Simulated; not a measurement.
# How CdTe absorbs and reflects light

What colour and refractive index does CdTe have at this level of theory? The cell comes from an older database entry, whose edges can differ from later determinations, mostly by under a per cent.

Main program and level: unnamed code; DFT, PBE, plane-wave PAW, default files, scalar-relativistic, independent-particle optical response without local fields.

The database entry behind the starting cell differs from later determinations by our own check (an axis about 1.1 % short against later determinations), so it need not match the best structure at ambient conditions.

### 1. Starting point

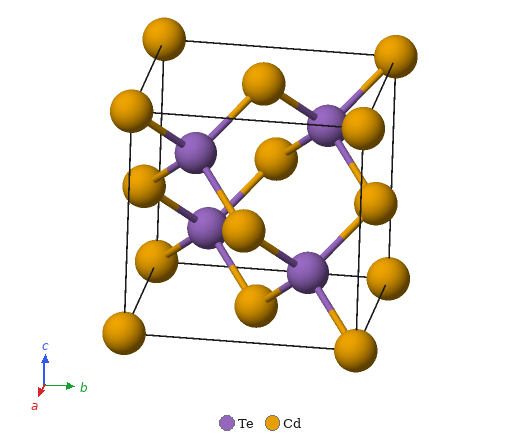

Start, viewed slightly off an axis; tellurium purple, cadmium orange. This picture shows the conventional cell, with its axes. Bonds to atoms that aren't drawn are left out. Some periodic images of atoms are drawn too.

Structure file:

```cif
data_structure
_symmetry_space_group_name_H-M 'P 1'
_symmetry_Int_Tables_number 1
_cell_length_a 4.5326
_cell_length_b 4.5326
_cell_length_c 4.5326
_cell_angle_alpha 60.000
_cell_angle_beta 60.000
_cell_angle_gamma 60.000
_cell_volume 65.84
loop_
_atom_site_label
_atom_site_type_symbol
_atom_site_fract_x
_atom_site_fract_y
_atom_site_fract_z
_atom_site_occupancy
Te1 Te 0.75000 0.75000 0.75000 1
Cd2 Cd 0.00000 0.00000 0.00000 1
```

### 2. Ground state and bands

The self-consistent density comes first; it also tells whether there is a gap, which decides the occupations and the need for a Drude term.

This step: DFT, PBE, plane-wave PAW, default files, scalar-relativistic, ground state.

The input, input.yaml:

```yaml
crystal:
  lattice:
    - [0.0, 3.205, 3.205]
    - [3.205, 0.0, 3.205]
    - [3.205, 3.205, 0.0]
  atoms:
    - { symbol: Te, position: [0.75, 0.75, 0.75] }
    - { symbol: Cd, position: [0.0, 0.0, 0.0] }
kpoints:
  mp_grid: { grid: [6, 6, 6] }
  band_path:
    path:
      - [[0.0, 0.0, 0.0], [0.5, 0.0, 0.5], [0.5, 0.25, 0.75], [0.375, 0.375, 0.75], [0.0, 0.0, 0.0], [0.5, 0.5, 0.5], [0.625, 0.25, 0.625], [0.5, 0.25, 0.75], [0.5, 0.5, 0.5], [0.375, 0.375, 0.75]]
      - [[0.625, 0.25, 0.625], [0.5, 0.0, 0.5]]
    npoints: 6
scf:
  occupations: { method: fermi_dirac, width: 0.05 }
  n_extra_bands: 6
hamiltonian:
  xc: pbe
  pseudopotentials: { kind: paw }
output:
  forces: true
  stress: true
  populations: true
  write_bands: true
  write_density: true
  write_potential: true
  elf: true
  volumetric_format: npy
```

Run with:

```console
> dft run input.yaml --threads 4 --pin off --max-ram 8192MiB --backend cpu --events-out ev --progress --plain --runs-dir out
```

Numbers of over 12 decimals in the logs are rounded to 6 here.

Output:

```text
scf.n_extra_bands = 6 over 18 filled bands (N_el = 36.0): the run solves 24 bands
Engine: dft, x86_64-unknown-linux-gnu
Pseudopotentials: kind: paw
Pseudopotential: Te, paw, valence charge 16, recommended cutoff 420 eV (normal), Te.paw
Pseudopotential: Cd, paw, valence charge 20, recommended cutoff 420 eV (normal), Cd.paw
Functional definition: PBE
  parameter kappa = 0.804
  parameter beta = 0.066725
  exchange = pbe_x(kappa = kappa, mu = beta*pi^2/3)
  correlation = pbe_c(beta = beta)
Crystal: 2 atoms, lattice volume = 65.844 Å³
Basis set: ecut = 420 eV, 1243 PW (Γ), exchange–correlation on 64×64×64 points (8 copies of the dense FFT grid, shifted against one another)
Bands: 24, of which v1, the nominal top of the filled ones, is band 18 counted from 1 (17 counted from 0)
Symmetry: 24 space group operations
Space group: F-43m (ITA 216), of the structure as read, at distance tolerance 4.0e-5 Å
k-points: 16 of 216 (time reversal used)
Non-local potential: Te, projectors of the file, l = 0: 2, l = 1: 2, l = 2: 2, l = 3: 2
Non-local potential: Cd, projectors of the file, l = 0: 3, l = 1: 2, l = 2: 2, l = 3: 1
PAW form: soft (Blöchl's): semilocal exchange-correlation on the pseudo side does not see the compensation charge
PAW one-centre angular grid: Te, 590 points (default); XC on 64 Gauss nodes
PAW one-centre angular grid: Cd, 590 points (default); XC on 64 Gauss nodes
Initial density: superposition of atomic densities (neutral atoms: chi_scale 0, normalization atom), corrected by the library's trained network
Initial wavefunctions: pseudopotential atomic-orbital guess
Functional: x = pbe(κ = 0.804, μ = 0.219515), c = pbe(β = 0.066725)
SCF iter   1: F=—  HF=-15235.253670 eV  |F-HF|=—  |Δ(HF+E_count)|=         —  Δρ=1.29e-3  dr2=2.63e-3  ethr=1.77e-3  ⟨swp⟩=6.3  Hψ=1853  notcnv=0  defer=1
preconditioner: auto → none  [insulator: Δε(μ)=0.855 eV  Ē_g=12.947 eV  σ=0.050 eV  W_gap=1.00  n_scr=14 (ndim 8)  ℏωp=19.4 eV  f_vac=0.179  D(μ)=0.00/eV (n_scr^D=0)  ε∞_Penn≈3.2]
SCF iter   2: F=—  HF=-15235.253024 eV  |F-HF|=—  |Δ(HF+E_count)|=   6.46e-4  Δρ=4.90e-4  dr2=1.68e-4  ethr=7.30e-6  ⟨swp⟩=2.1  Hψ=702  notcnv=0  defer=12
SCF iter   3: F=—  HF=-15235.253074 eV  |F-HF|=—  |Δ(HF+E_count)|=   4.93e-5  Δρ=1.94e-4  dr2=2.61e-5  ethr=4.66e-7  ⟨swp⟩=2.8  Hψ=646  notcnv=0  defer=12
SCF iter   4: F=—  HF=-15235.253086 eV  |F-HF|=—  |Δ(HF+E_count)|=   1.25e-5  Δρ=6.41e-5  dr2=2.56e-6  ethr=7.25e-8  ⟨swp⟩=2.0  Hψ=502  notcnv=0  defer=12
SCF iter   5: F=—  HF=-15235.253094 eV  |F-HF|=—  |Δ(HF+E_count)|=   8.17e-6  Δρ=1.53e-5  dr2=1.05e-7  ethr=7.12e-9  ⟨swp⟩=2.0  Hψ=507  notcnv=0  defer=12
SCF iter   6: F=-15235.253095 eV  HF=-15235.253095 eV  |F-HF|=1.54e-9  |Δ(HF+E_count)|=   4.69e-7  Δρ=1.93e-6  dr2=1.37e-9  ethr=2.78e-10  ⟨swp⟩=13.8  Hψ=2766  notcnv=0
SCF 1 converged in 6 iterations: F = -15235.253095 eV  dr2 = 1.37e-9
  greatest PAW one-centre occupation: 1.000 electrons in one spin orbital (limit 2), on the Cd atom at site 1 (counted from 0), in its partial waves of l = 0
NSCF: frozen V_eff on 62 k-points
SCF converged after 6 iterations
Free energy (F): -15235.253095 eV
Harris-Foulkes:  -15235.253095 eV  (|F-HF|=1.54e-9)
Internal energy: -15235.253092 eV  (E = F + TS)
E sigma→0 (E₀):  -15235.253094 eV
Entropy (-TS):   -0.000003 eV (-0.001 meV/atom)
Fermi energy:    8.406005 eV
--- Per-component energies (eV) ---
  E_band       = -775.927853
  E_kinetic    = 686.494293
  E_local      = -5346.941833  (includes V_loc(G=0)·N_el)
  E_nonlocal   = -276.785489
  E_hartree    = 2704.081748
  E_xc         = -301.590081
  E_vxc        = -326.552706  (∫ρ·V_xc dr)
  E_paw        = -8745.766225  (= ΣΔE_a)
  E_vpaw       = -920.307006  (= ΣTr[D̂ρ^β])
  E_aug_tail   = -0.000205  (compensation charges beyond the density's cutoff)
  E_ewald      = -3954.745301
  E_smearing   = -0.000003  (= −TS)
  E_closure    = -0.000000  (closes the sum)
  Σ components = -15235.253095   (vs F -15235.253095, Δ=0.00e0)
--- Forces (eV/Å), atoms counted from 1 ---
  atom   1  Te     0.00000000    -0.00000000     0.00000000
  atom   2  Cd    -0.00000000     0.00000000     0.00000000
  max |Σ_I F_I| component: 1.20e-16 eV/Å
--- Stress (GPa, compression-positive) ---
        4.258661      -0.000000      -0.000000
       -0.000000       4.258661       0.000000
       -0.000000       0.000000       4.258661
  P = ⅓ Tr σ = 4.2587 GPa (42.587 kbar)
--- Band table (eV; the first three rows and the last of 16) ---
  k-point 0: bands = [... 14 lower, -0.1717, 7.9416, 7.9416, 7.9416, 8.8134, 12.5353, 12.5353, 12.5353, ... 2 higher]
  k-point 1: bands = [... 14 lower, -0.1731, 6.1646, 7.6980, 7.6980, 9.8808, 12.6892, 12.8887, 12.8887, ... 2 higher]
  k-point 2: bands = [... 14 lower, -0.0716, 4.2320, 7.2931, 7.2931, 9.9142, 13.1775, 13.1775, 14.2889, ... 2 higher]
  k-point 15: bands = [... 14 lower, 0.4284, 3.5674, 5.6038, 5.6889, 11.7065, 11.7149, 14.7007, 14.9854, ... 2 higher]
--- Löwdin populations: 2 sites ---
  site symbol       q [e]
     0     Te     16.9339
     1     Cd     18.8446
  spilling = 0.006154 (of n_electrons = 36.000000)
```

Wall time 2.7 s (4 threads of AMD EPYC 7R43, shared host); peak memory 0.43 GiB.

Read-outs, printed or worked out from the files:

| Quantity | Value |
| --- | --- |
| free energy | -15235.2531 eV |
| Fermi energy | 8.406 eV |
| gap by band count | 0.8718 eV |
| electrons | 36 |
| symmetry operations | 24 |
| pressure | 4.259 GPa |
| volume | 65.84 Å³ |
| gap on the path | 0.8718 eV |
| least direct gap on the path | 0.8718 eV |

There is a gap, 0.87 eV on the path, so no carriers' term is needed. The cell is left with a pressure of 4.3 GPa, as it stands unrelaxed at this level.

The electronic bands at the labelled points (eV, zero at the Fermi level; v1 is the highest filled band, c1 the lowest empty one):

```
    point     v4     v3     v2     v1    c1    c2    c3    c4
        Γ  -8.58  -0.46  -0.46  -0.46  0.41  4.13  4.13  4.13
        X  -8.05  -4.93  -2.44  -2.44  2.08  2.21  8.53  8.84
        W  -7.96  -4.80  -2.92  -2.80  3.91  4.21  5.14  5.83
        K  -8.00  -4.83  -3.17  -2.10  2.42  4.10  6.95  7.08
        Γ  -8.58  -0.46  -0.46  -0.46  0.41  4.13  4.13  4.13
        L  -8.20  -5.08  -1.29  -1.29  1.39  4.73  4.73  6.62
        U  -8.00  -4.83  -3.17  -2.10  2.42  4.10  6.95  7.08
        W  -7.96  -4.80  -2.92  -2.80  3.91  4.21  5.14  5.83
        L  -8.20  -5.08  -1.29  -1.29  1.39  4.73  4.73  6.62
        K  -8.00  -4.83  -3.17  -2.10  2.42  4.10  6.95  7.08
jump to U  -8.00  -4.83  -3.17  -2.10  2.42  4.10  6.95  7.08
        X  -8.05  -4.93  -2.44  -2.44  2.08  2.21  8.53  8.84
```

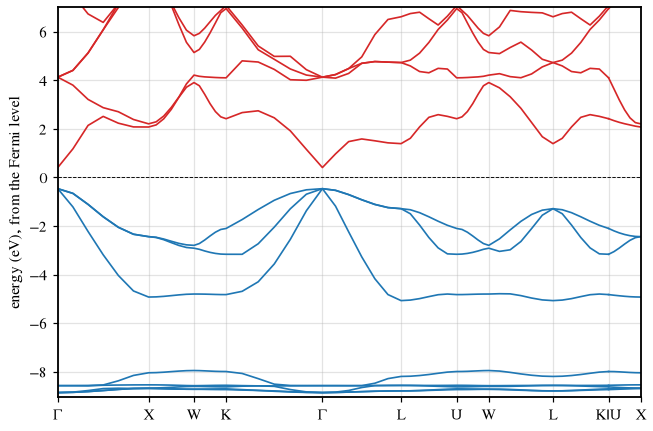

Electronic bands along the path; lines of filled and empty bands in two colours.

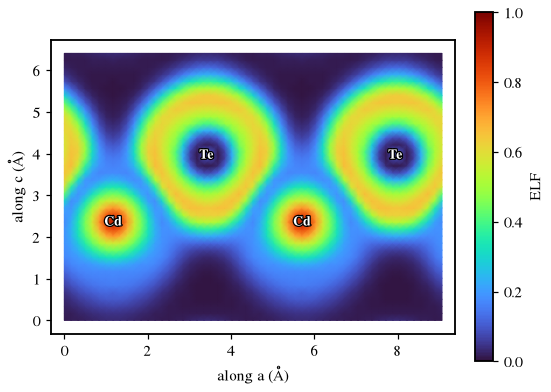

ELF in the ac plane of a cell with a along [110], b along [-110] and c along [001] of the cube at fractional y = 0.000, with atoms of Te and Cd within 0.2 Å of it. It is the smooth field of the valence electrons, not physical close to the nuclei. The map starts off the cell's origin, so that atoms lie inside it.

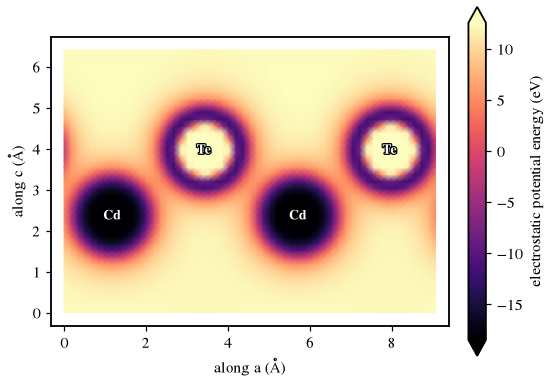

Electrostatic potential energy in the ac plane of a cell with a along [110], b along [-110] and c along [001] of the cube at fractional y = 0.000, with atoms of Te and Cd within 0.2 Å of it. With pseudopotentials it is smooth inside the atoms' cores, unlike the true potential. The map starts off the cell's origin, so that atoms lie inside it.

### 3. Spectrum

With the density converged, the vertical transitions are summed over the zone.

This step: DFT, PBE, plane-wave PAW, default files, scalar-relativistic, independent-particle optical response without local fields.

input.yaml, the sections that differ from step 2:

```yaml
kpoints:
  mp_grid: { grid: [6, 6, 6] }
scf:
  occupations: { method: fixed }
output:
  optics:
    e_range: [0, 20]
    de: 0.05
    sigma: 0.1
    nscf_kmesh: { grid: [8, 8, 8] }
    bands: { spectra_wanted_up_to: 20 }
# crystal, hamiltonian: as in step 2
```

Output:

```text
[...]
Crystal: 2 atoms, lattice volume = 65.844 Å³
Basis set: ecut = 420 eV, 1243 PW (Γ)
Bands: 22, of which v1, the nominal top of the filled ones, is band 18 counted from 1 (17 counted from 0)
Symmetry: 24 space group operations
[...]
k-points: 16 of 216 (time reversal used)
[...]
SCF iter   1: F=—  HF=-15235.253594 eV  |F-HF|=—  |Δ(HF+E_count)|=         —  Δρ=1.29e-3  dr2=2.64e-3  ethr=1.77e-3  ⟨swp⟩=4.9  Hψ=1367  notcnv=0  defer=28
[...]
SCF iter   8: F=-15235.253100 eV  HF=-15235.253100 eV  |F-HF|=3.64e-12  |Δ(HF+E_count)|=  3.46e-11  Δρ=1.42e-7  dr2=7.45e-12  ethr=1.00e-12  ⟨swp⟩=4.9  Hψ=1619  notcnv=0
SCF 1 converged in 8 iterations: F = -15235.253100 eV  dr2 = 7.45e-12
[...]
NSCF: frozen V_eff on 29 k-points
output.optics: what the bands over the 50 summed would add to eps1, eps2 and the energy-loss function is held between a lower and an upper bound (7 Lanczos steps). eps1, eps2 and their loss function (loss_summed_bands) are given on every row as the summed bands alone make them. Along an axis, on a row where the two bounds hold the loss function to about 1 % of the greater of itself and 0.5 % of |1/eps|, its cell (loss_completed) is given, with the completed eps1 and eps2 that it is formed of (a cell that is left empty reads nan in the table and null in the record). The two bounds hold it so along every axis on all 401 rows up to 20.000 eV. [rest of the remark cut]
SCF converged after 8 iterations
Free energy (F): -15235.253100 eV
[...]
Internal energy: -15235.253100 eV  (E = F + TS)
E sigma→0 (E₀):  -15235.253100 eV
Fermi energy:    7.941579 eV
[...]
--- Band table (eV; the first three rows and the last of 16) ---
  k-point 0: bands = [... 14 lower, -0.1717, 7.9416, 7.9416, 7.9416, 8.8134, 12.5353, 12.5353, 12.5353]
  k-point 1: bands = [... 14 lower, -0.1731, 6.1645, 7.6980, 7.6980, 9.8808, 12.6892, 12.8887, 12.8887]
  k-point 2: bands = [... 14 lower, -0.0716, 4.2320, 7.2931, 7.2931, 9.9142, 13.1775, 13.1775, 14.2889]
  k-point 15: bands = [... 14 lower, 0.4284, 3.5674, 5.6038, 5.6889, 11.7064, 11.7149, 14.7007, 14.9854]
```

Wall time 13 s (4 threads); peak memory 0.81 GiB; 49 s of CPU time.

This step gave:

| Property | Result |
| --- | --- |
| electronic dielectric constant ε∞, mean over x, y and z (by symmetry where fewer were run) | 9.007 |
| absorption onset, first axis (α over 10⁴ cm⁻¹, or the direct gap if that lies higher) | 0.9528 eV |
| main peak of Im epsilon, first axis | 4.531 eV |
| centre of weight of the strongest loss peak in the window | 13.63 eV |
| photocurrent from vertical transitions in a film 500 nm thick on a perfect mirror (two passes), AM1.5G, no front reflection, all carriers collected | 48.85 mA/cm² |
| least direct gap on the mesh | 0.8718 eV |
| bands summed | 50 |
| spectra valid up to | 29.71 eV |
| program's estimate of the k-sum error in Im epsilon | 0.18 % |
| electrons in the f-sum | 20.18 |

The Im ε, any direction has structure finer than the step of the table below, so its rows give means over 1 eV, whole bins alone (the curve runs from 0 to 20 eV). Peaks (eV: height): 2.8: 9.86, 4.5: 22.3, 5.8: 10.8.

The Im ε, any direction by photon energy; means over each step:

```
photon energy (eV)  Im ε, any direction
                 1                0.750
                 2                 2.56
                 3                 8.13
                 4                 9.65
                 5                 11.6
                 6                 7.97
                 7                 4.15
                 8                 2.11
                 9                 1.44
                10                 1.03
                11                0.949
                12                0.668
                13                0.726
                14                0.685
                15                0.428
                16                0.436
                17                0.394
                18                0.364
                19                0.411
```

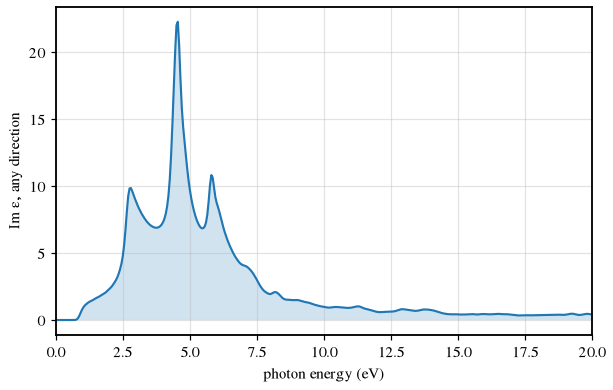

Im ε, any direction against photon energy.

The Re ε, any direction by photon energy:

```
photon energy (eV)  Re ε, any direction
                 0                 9.01
                 1                 10.3
                 2                 11.1
                 3                 8.14
                 4                 9.38
                 5                -3.04
                 6                -3.00
                 7                -2.81
                 8                -1.91
                 9                -1.13
                10               -0.665
                11               -0.189
                12              -0.0855
                13                0.193
                14                0.133
                15                0.332
                16                0.486
                17                0.506
                18                0.671
                19                0.749
                20                0.648
```

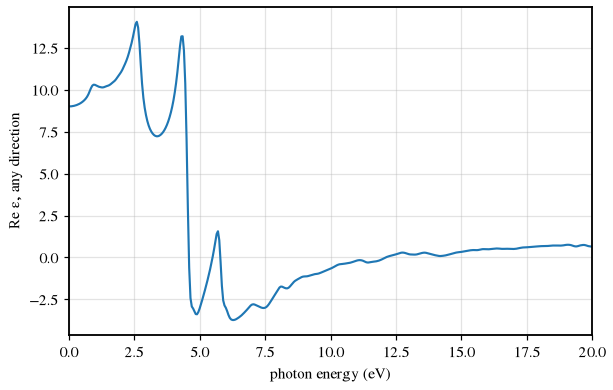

Re ε, any direction against photon energy.

The refractive index n and extinction k by photon energy:

```
photon energy (eV)      n      k
                 0   3.00      0
                 2   3.34  0.348
                 4   3.26   1.12
                 6   1.77   2.47
                 8  0.638   1.52
                10  0.511  0.963
                12  0.510  0.588
                14  0.666  0.558
                16  0.756  0.293
                18  0.847  0.215
                20  0.841  0.243
```

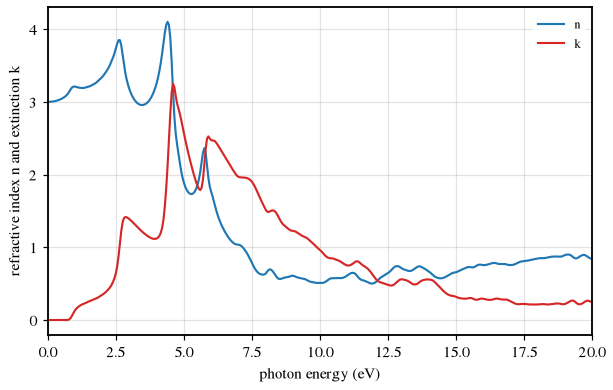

Refractive index n and extinction k, plotted against photon energy.

Values under 1 per cm are given as 1. The absorption coefficient, any direction by photon energy:

```
photon energy (eV)  absorption coefficient, any direction (1/cm)
              0.00                                             1
              1.00                                         13500
              2.00                                         70548
              3.00                                         4.2e5
              4.00                                         4.5e5
              5.00                                         1.3e6
              6.00                                         1.5e6
              7.00                                         1.4e6
              8.00                                         1.2e6
              9.00                                         1.1e6
             10.00                                         9.8e5
             11.00                                         8.4e5
             12.00                                         7.2e5
             13.00                                         7.4e5
             14.00                                         7.9e5
             15.00                                         4.8e5
             16.00                                         4.8e5
             17.00                                         4.4e5
             18.00                                         3.9e5
             19.00                                         4.3e5
             20.00                                         4.9e5
```

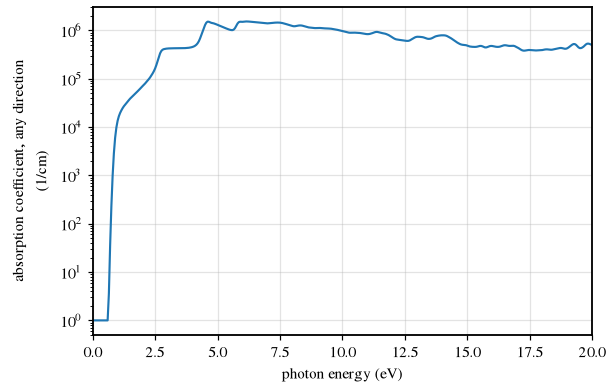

Absorption coefficient, any direction, plotted against photon energy.

The loss function −Im 1/ε at q → 0, any direction has structure finer than the step of the table below, so its rows give means over 1 eV, whole bins alone (the curve runs from 0 to 20 eV). Peaks (eV: height): 12.1: 1.70, 14.5: 1.88.

Loss function −Im 1/ε at q → 0, any direction against energy loss; means over each step:

```
energy loss (eV)  loss function −Im 1/ε at q → 0, any direction
               1                                        0.00710
               2                                         0.0184
               3                                         0.0547
               4                                         0.0518
               5                                         0.0954
               6                                          0.112
               7                                          0.157
               8                                          0.240
               9                                          0.418
              10                                          0.707
              11                                          0.976
              12                                           1.45
              13                                           1.26
              14                                           1.41
              15                                           1.47
              16                                           1.01
              17                                          0.886
              18                                          0.639
              19                                          0.607
```

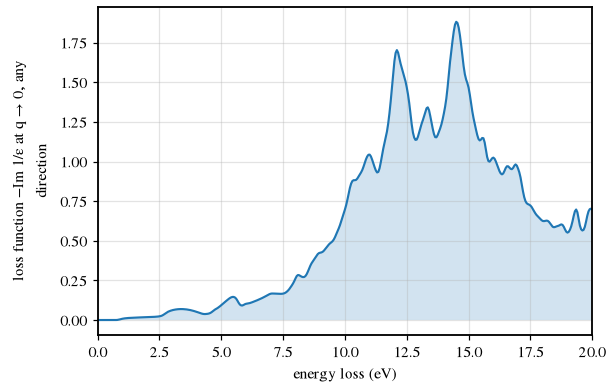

Loss function −Im 1/ε at q → 0, any direction against energy loss.

At chosen wavelengths:

```
wavelength (nm)     n      k  R (%)     1/α
           1550  3.15  0.012   26.8   10 µm
            800  3.22  0.262   27.9  243 nm
            633  3.33  0.338   29.4  149 nm
            532  3.55  0.477   32.2   89 nm
            450  3.63  1.353   37.6   26 nm
            308  3.30  1.128   33.2   22 nm
            193  1.27  2.297   51.2  6.7 nm
```

Rows near the edge hang on the gap, which this functional as a rule makes too small, and phonon-assisted absorption is left out.

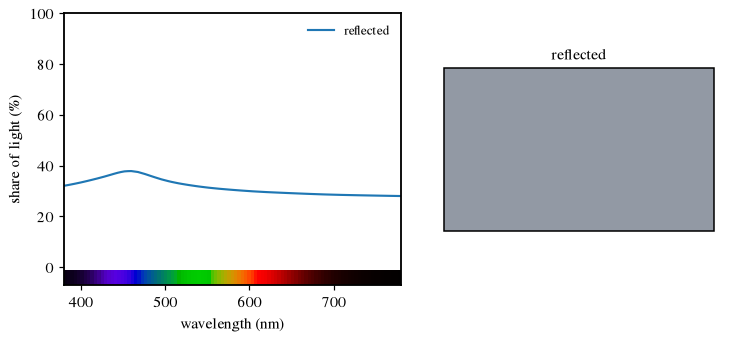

Light reflected across the visible range, with the colour that it makes of daylight (sRGB).

In reflection the computed colour is faintly blue: x = 0.295, y = 0.311, luminous reflectivity 32 %.

The f-sum over the summed bands holds 20.2 of the cell's 36 electrons outside the frozen cores, 18 of which lie in bands more than 12 eV below the Fermi level, whose transitions come at higher energies. Up to 20 eV the strength has a mean oscillator energy of 5.1 eV, close to the main peak.

(Part 1 of 2 ends here.)

[Logs are printed without paths, hosts, clocks, repeated set-up lines and the standing remarks that a program may print on its own settings, such as how far it seeks lower states.]

[Hosts, paths, dates, database ids (printed as entryN), source tags and the programs' standing remarks are cut or masked in the printed files.]
